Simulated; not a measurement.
**MgTl: single-point calculation**

MgTl (2 atoms in the cell), computed with DFT, PBE, paw_fr, spin-orbit coupling.

The structure derives from an entry of the Crystallography Open Database. Figures and captions count atoms from 1; the log counts them from 0 in places.

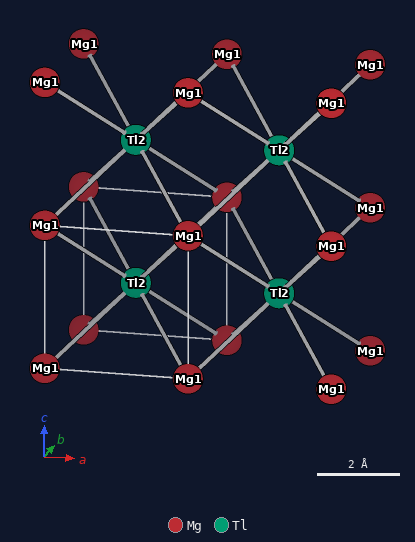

**Figure 1.** The structure (ball-and-stick view of the cell of the calculation, repeated 2 × 1 × 2, seen slightly off an axis; atoms are numbered from 1 in the order of the input). An atom can appear more than once, as a periodic image.

## The input
```yaml
crystal:
  lattice:
    - [3.6350006843, 0.0, 0.0]
    - [0.0, 3.6350006843, 0.0]
    - [0.0, 0.0, 3.6350006843]
  atoms:
    - { symbol: Mg, position: [0.0, 0.0, 0.0] }
    - { symbol: Tl, position: [0.5, 0.5, 0.5] }
basis:
  ecutwfc: 420
  ecutrho_ratio: 4
kpoints:
  mp_grid: { grid: [10, 10, 10] }
hamiltonian:
  xc: pbe
  pseudopotentials: { kind: paw_fr }
scf:
  occupations: { method: gaussian, width: 0.05 }
output:
  forces: true
  stress: true
  write_density: true
  write_potential: true
  elf: true
  volumetric_format: npy
magnetization:
  noncollinear: true
  spin_orbit: true
```

Hardware: 4 threads of Arm Neoverse V1, 24 GiB of memory available, shared host.

Launch command:
```bash
dft run input.yaml --threads 4 --pin off --max-ram 9216MiB --backend cpu --events-out ev --progress --plain --runs-dir out
```

## Log
```
Engine: dft, aarch64-unknown-linux-gnu
Pseudopotentials: kind: paw_fr
Pseudopotential: Mg, paw_fr, valence charge 10, recommended cutoff 420 eV (normal), Mg.paw#standard-fr
Pseudopotential: Tl, paw_fr, valence charge 13, recommended cutoff 420 eV (normal), Tl.paw#standard-fr
Functional definition: PBE
  parameter kappa = 0.804
  parameter beta = 0.06672455060314922
  exchange = pbe_x(kappa = kappa, mu = beta*pi^2/3)
  correlation = pbe_c(beta = beta)
non-collinear run that drives no moment, with spin-orbit: no starting moment large enough to seed its density (crystal.atoms[].spin), no starting occupations that ask for one, no magnetisation constraint and no magnetic field, so the semilocal B_xc is pinned to zero
Crystal: 2 atoms, lattice volume = 48.030 Å³
Basis set: ecut = 420 eV, 925 PW (Γ), exchange–correlation on 50×50×50 points (8 copies of the dense FFT grid, shifted against one another)
Bands: 32, of which v1, the nominal top of the filled ones, is band 23 counted from 1 (22 counted from 0)
Symmetry: 48 space group operations + 48 with time reversal
Magnetic group: BNS 221.93 (UNI 1595), of the structure as read, at distance tolerance 3.6e-5 Å
k-points: 56 of 1000
Projection manifold: j_resolved (fully-relativistic pseudo-atomic orbitals)
Non-local potential: Mg, projectors of the file, l = 0: 3, l = 1: 4, l = 2: 2
Non-local potential: Tl, projectors of the file, l = 0: 2, l = 1: 4, l = 2: 4, l = 3: 2
PAW form: soft (Blöchl's): semilocal exchange-correlation on the pseudo side does not see the compensation charge
PAW one-centre angular grid: Mg, 110 points (default); XC on 96 Gauss nodes
PAW one-centre angular grid: Tl, 590 points (default); XC on 64 Gauss nodes
Initial density: superposition of atomic densities (chi_scale 0.1, normalization cell, long waves kept (reshape's long-wave potential 0.00 eV rms))
Initial wavefunctions: pseudopotential atomic-orbital guess
Functional: x = pbe(κ = 0.804, μ = 0.2195149727645171), c = pbe(β = 0.06672455060314922)
SCF iter   1: F=—  HF=-13404.013147 eV  |F-HF|=—  |Δ(HF+E_count)|=         —  Δρ=2.32e-2  dr2=2.83e-1  dr2_m=0.00e0 (ungated)  ethr=3.10e-3  |M|=0.00e0 ∫|m|=0.00e0 μB  |m|>n=0.0e0 m-floor=0.0e0 τ_xc=0.0e0  β_m=0.30  ⟨swp⟩=11.1  Hψ=5257  notcnv=0  defer=8
preconditioner: auto → none  [metal: Δε(μ)=0.027 eV  Ē_g=13.073 eV  σ=0.050 eV  W_gap=0.29  n_scr=6 (ndim 8)  ℏωp=20.8 eV  f_vac=0.000  D(μ)=1.13/eV (n_scr^D=6)  sad-step TF]
SCF iter   2: F=—  HF=-13403.966259 eV  |F-HF|=—  |Δ(HF+E_count)|=   4.69e-2  Δρ=1.64e-2  dr2=1.41e-1  dr2_m=0.00e0 (ungated)  ethr=1.23e-3  |M|=0.00e0 ∫|m|=0.00e0 μB  |m|>n=0.0e0 m-floor=0.0e0 τ_xc=0.0e0  β_m=0.63  ⟨swp⟩=1.1  Hψ=1124  notcnv=0  defer=36
SCF iter   3: F=—  HF=-13403.941849 eV  |F-HF|=—  |Δ(HF+E_count)|=   2.44e-2  Δρ=2.78e-3  dr2=2.88e-3  dr2_m=0.00e0 (ungated)  ethr=6.14e-4  |M|=0.00e0 ∫|m|=0.00e0 μB  |m|>n=0.0e0 m-floor=0.0e0 τ_xc=0.0e0  β_m=0.74  ⟨swp⟩=2.0  Hψ=1382  notcnv=0  defer=148
SCF iter   4: F=—  HF=-13403.942636 eV  |F-HF|=—  |Δ(HF+E_count)|=   7.87e-4  Δρ=2.89e-4  dr2=2.54e-5  dr2_m=0.00e0 (ungated)  ethr=1.25e-5  |M|=0.00e0 ∫|m|=0.00e0 μB  |m|>n=0.0e0 m-floor=0.0e0 τ_xc=0.0e0  β_m=0.74  ⟨swp⟩=2.2  Hψ=1379  notcnv=0  defer=184
SCF iter   5: F=—  HF=-13403.942653 eV  |F-HF|=—  |Δ(HF+E_count)|=   1.68e-5  Δρ=6.01e-5  dr2=1.02e-6  dr2_m=0.00e0 (ungated)  ethr=1.10e-7  |M|=0.00e0 ∫|m|=0.00e0 μB  |m|>n=0.0e0 m-floor=0.0e0 τ_xc=0.0e0  β_m=0.80  ⟨swp⟩=2.0  Hψ=1447  notcnv=0  defer=184
SCF iter   6: F=-13403.942653 eV  HF=-13403.942653 eV  |F-HF|=1.96e-8  |Δ(HF+E_count)|=   6.71e-7  Δρ=7.24e-6  dr2=9.45e-9  dr2_m=0.00e0 (ungated)  ethr=4.35e-10  |M|=0.00e0 ∫|m|=0.00e0 μB  |m|>n=0.0e0 m-floor=0.0e0 τ_xc=0.0e0  ⟨swp⟩=12.4  Hψ=6301  notcnv=0
SCF 1 converged in 6 iterations: F = -13403.942653 eV  dr2 = 9.45e-9
  Residual-converged pass: ⟨swp⟩=3.2  Hψ=2029  notcnv=0  max |occ|·‖R‖ = 6.9e-9 eV (tolerance 1.0e-8 eV)  dr2=9.45e-9  dr2_m=0.00e0 (ungated)  dr2_onsite=2.98e-8  max |Δocc| = 3.0e-10
  greatest PAW one-centre occupation: 1.000 electrons in one spin orbital (limit 2), on the Mg atom at site 0 (counted from 0), in its partial waves of l = 0
```

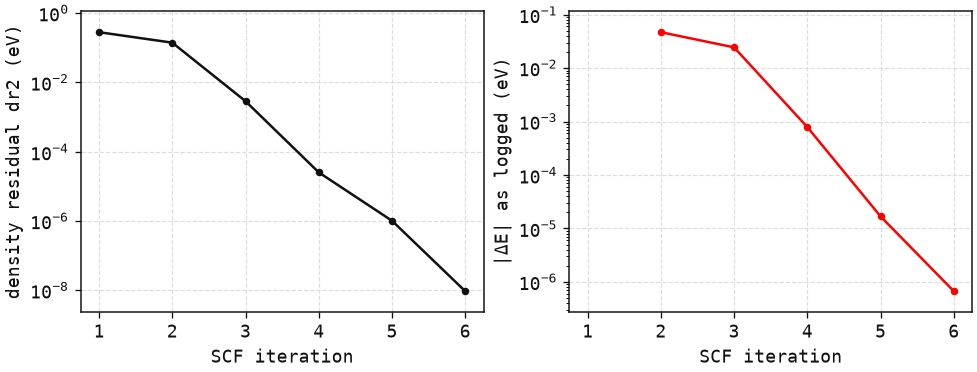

**Figure 2.** Convergence of the self-consistent field: density residual dr2 and size of the energy change against the SCF iteration. The residual falls at every step.

```
SCF converged after 6 iterations
Magnetization: |M| = 0.0000 μB,  M = (+0.0000, +0.0000, +0.0000) μB
Absolute magnetization: 0.0000 μB (∫|m|)
  site 0: m = (+0.0000, +0.0000, +0.0000) μB, |m| = 0.0000 μB  (R = 1.30 Å)
  site 1: m = (+0.0000, +0.0000, +0.0000) μB, |m| = 0.0000 μB  (R = 1.30 Å)
Free energy (F): -13403.942653 eV
Harris-Foulkes:  -13403.942653 eV  (|F-HF|=1.96e-8)
Internal energy: -13403.941084 eV  (E = F + TS)
E sigma→0 (E₀):  -13403.941869 eV
Entropy (-TS):   -0.001569 eV (-0.785 meV/atom)
Fermi energy:    9.254251 eV
--- Per-component energies (eV) ---
  E_band       = -335.200714
  E_kinetic    = 410.275553
  E_local      = -2419.981624  (includes V_loc(G=0)·N_el)
  E_nonlocal   = 411.407071
  E_hartree    = 872.756813
  E_xc         = -259.656405
  E_vxc        = -179.965295  (∫ρ·V_xc dr)
  E_paw        = -10494.030467  (= ΣΔE_a)
  E_vpaw       = -302.453566  (= ΣTr[D̂ρ^β])
  E_aug_tail   = 0.000032  (compensation charges beyond the density's cutoff)
  E_ewald      = -1924.712057
  E_smearing   = -0.001569  (= −TS)
  E_closure    = -0.000000  (closes the sum)
  Σ components = -13403.942653   (vs F -13403.942653, Δ=0.00e0)
--- Forces (eV/Å), atoms counted from 1 ---
  atom   1  Mg    -0.00000000    -0.00000000     0.00000000
  atom   2  Tl     0.00000000     0.00000000     0.00000000
  max |Σ_I F_I| component: 1.12e-30 eV/Å
--- Stress (GPa, compression-positive) ---
        1.043248       0.000000       0.000000
       -0.000000       1.043248       0.000000
        0.000000       0.000000       1.043248
  P = ⅓ Tr σ = 1.0432 GPa (10.432 kbar)
--- Band table (eV; the first three rows and the last of 56) ---
  k-point 0: bands = ["-67.4327", "-67.4327", "-34.3785", "-34.3785", "-34.0901", "-34.0901", "-34.0901", "-34.0901", "-3.5055", "-3.5055", "-3.5055", "-3.5055", "-1.3981", "-1.3981", "-1.3981", "-1.3981", "-1.1666", "-1.1666", "-0.2342", "-0.2342", "10.8581", "10.8581", "12.0713", "12.0713", "12.0713", "12.0713", "12.7492", "12.7492", "14.5854", "14.5854", "14.5854", "14.5854"]
  k-point 1: bands = ["-67.4327", "-67.4327", "-34.3785", "-34.3785", "-34.0904", "-34.0904", "-34.0901", "-34.0901", "-3.5056", "-3.5056", "-3.4990", "-3.4990", "-1.3978", "-1.3978", "-1.3887", "-1.3887", "-1.1757", "-1.1757", "-0.1172", "-0.1172", "10.0620", "10.0620", "11.5026", "11.5026", "12.2079", "12.2079", "13.3641", "13.3641", "14.6364", "14.6364", "15.7230", "15.7230"]
  k-point 2: bands = ["-67.4326", "-67.4326", "-34.3788", "-34.3788", "-34.0909", "-34.0909", "-34.0901", "-34.0901", "-3.5061", "-3.5061", "-3.4843", "-3.4843", "-1.3983", "-1.3983", "-1.3661", "-1.3661", "-1.1981", "-1.1981", "0.2379", "0.2379", "8.2642", "8.2642", "11.7600", "11.7600", "12.6065", "12.6065", "13.7633", "13.7633", "14.7840", "14.7840", "18.0034", "18.0034"]
  k-point 55: bands = ["-67.4323", "-67.4323", "-34.3812", "-34.3812", "-34.0930", "-34.0930", "-34.0930", "-34.0930", "-3.4786", "-3.4786", "-3.4786", "-3.4786", "-1.5274", "-1.5274", "-1.1535", "-1.1535", "-1.1535", "-1.1535", "5.7538", "5.7538", "8.1382", "8.1382", "9.4330", "9.4330", "9.4330", "9.4330", "11.3318", "11.3318", "11.3318", "11.3318", "11.4413", "11.4413"]
```

## File rho_z.tsv
```
# z_ang	rho[e/angstrom^3]	m_x[e/angstrom^3]	m_y[e/angstrom^3]	m_z[e/angstrom^3]	m_norm[e/angstrom^3]
# format = dft-planar-average/11
# lattice	3.635000684	0.000000000	0.000000000
# lattice	0.000000000	3.635000684	0.000000000
# lattice	0.000000000	0.000000000	3.635000684
# sites	2
# site	12	0.000000000	0.000000000	0.000000000
# site	81	1.817500342	1.817500342	1.817500342
0.000000	1.040671e0	0.000000e0	0.000000e0	0.000000e0	0.000000e0
0.145400	8.961329e-1	0.000000e0	0.000000e0	0.000000e0	0.000000e0
0.290800	5.772768e-1	0.000000e0	0.000000e0	0.000000e0	0.000000e0
0.436200	3.006423e-1	0.000000e0	0.000000e0	0.000000e0	0.000000e0
0.581600	1.727397e-1	0.000000e0	0.000000e0	0.000000e0	0.000000e0
0.727000	1.557993e-1	0.000000e0	0.000000e0	0.000000e0	0.000000e0
0.872400	1.870547e-1	0.000000e0	0.000000e0	0.000000e0	0.000000e0
1.017800	2.471328e-1	0.000000e0	0.000000e0	0.000000e0	0.000000e0
1.163200	3.385542e-1	0.000000e0	0.000000e0	0.000000e0	0.000000e0
1.308600	4.595937e-1	0.000000e0	0.000000e0	0.000000e0	0.000000e0
1.454000	5.972692e-1	0.000000e0	0.000000e0	0.000000e0	0.000000e0
1.599400	7.259733e-1	0.000000e0	0.000000e0	0.000000e0	0.000000e0
1.744800	8.073254e-1	0.000000e0	0.000000e0	0.000000e0	0.000000e0
1.890200	8.073254e-1	0.000000e0	0.000000e0	0.000000e0	0.000000e0
2.035600	7.259733e-1	0.000000e0	0.000000e0	0.000000e0	0.000000e0
2.181000	5.972692e-1	0.000000e0	0.000000e0	0.000000e0	0.000000e0
2.326400	4.595937e-1	0.000000e0	0.000000e0	0.000000e0	0.000000e0
2.471800	3.385542e-1	0.000000e0	0.000000e0	0.000000e0	0.000000e0
2.617200	2.471328e-1	0.000000e0	0.000000e0	0.000000e0	0.000000e0
2.762601	1.870547e-1	0.000000e0	0.000000e0	0.000000e0	0.000000e0
2.908001	1.557993e-1	0.000000e0	0.000000e0	0.000000e0	0.000000e0
3.053401	1.727397e-1	0.000000e0	0.000000e0	0.000000e0	0.000000e0
3.198801	3.006423e-1	0.000000e0	0.000000e0	0.000000e0	0.000000e0
3.344201	5.772768e-1	0.000000e0	0.000000e0	0.000000e0	0.000000e0
3.489601	8.961329e-1	0.000000e0	0.000000e0	0.000000e0	0.000000e0
```

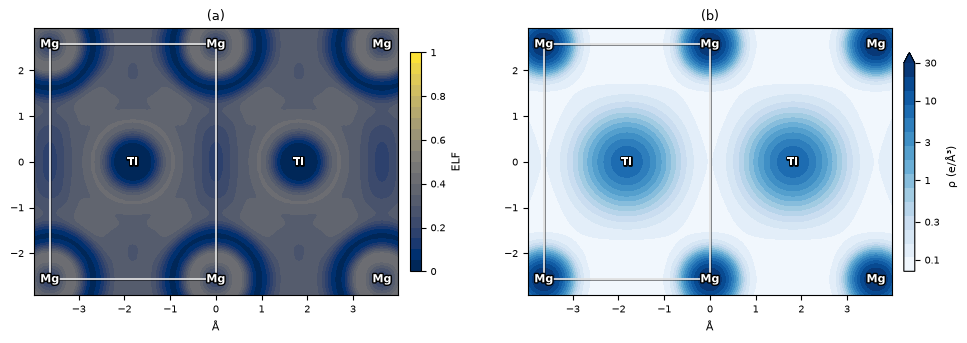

**Figure 3.** (a) electron localisation function; (b) valence pseudo-density on the (11̄0) plane of the conventional cell. Away from the nuclei the density in this plane falls to 0.07 e/Å³ at its lowest. In a PAW calculation such maps are meaningful between the atoms, not at the nuclei.

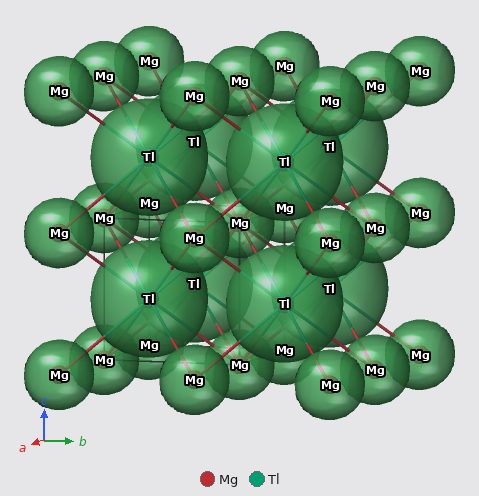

**Figure 4.** Isosurface of the valence electron density at 0.15 e/Å³ (green), seen slightly off an axis. Sticks mark near contacts. The outline is the cell set on symmetry axes. At this value the density breaks into separate islands; it holds about 85 % of the electrons treated as valence (semicore included). It is pinched off along the Mg–Tl (3.15 Å) contacts. On the grid the lowest density along these lines, outside the cores, is 0.1 e/Å³ (Mg–Tl, 3.15 Å).

## Key numbers

```json
{"quantity": "outcome", "value": "converged"}
{"quantity": "space group (tolerance 0.01 Å)", "value": "Pm-3m (221)"}
{"quantity": "electrons treated", "value": "23"}
{"quantity": "free energy", "value": "−13403.9427 eV"}
{"quantity": "Fermi energy", "value": "9.254 eV"}
{"quantity": "net moment of the cell", "value": "0.00 μB"}
{"quantity": "integrated absolute moment", "value": "0.00 μB"}
{"quantity": "pressure", "value": "1.04 GPa"}
{"quantity": "largest force (length of the vector)", "value": "under 0.001 eV/Å"}
{"quantity": "wall time", "value": "5.2 s (CPU time 19 s)"}
{"quantity": "peak memory", "value": "0.52 GiB"}
```

Settings chosen away from the usual ones: hamiltonian.pseudopotentials = {"kind": "paw_fr"}, magnetization = {"noncollinear": true, "spin_orbit": true}.
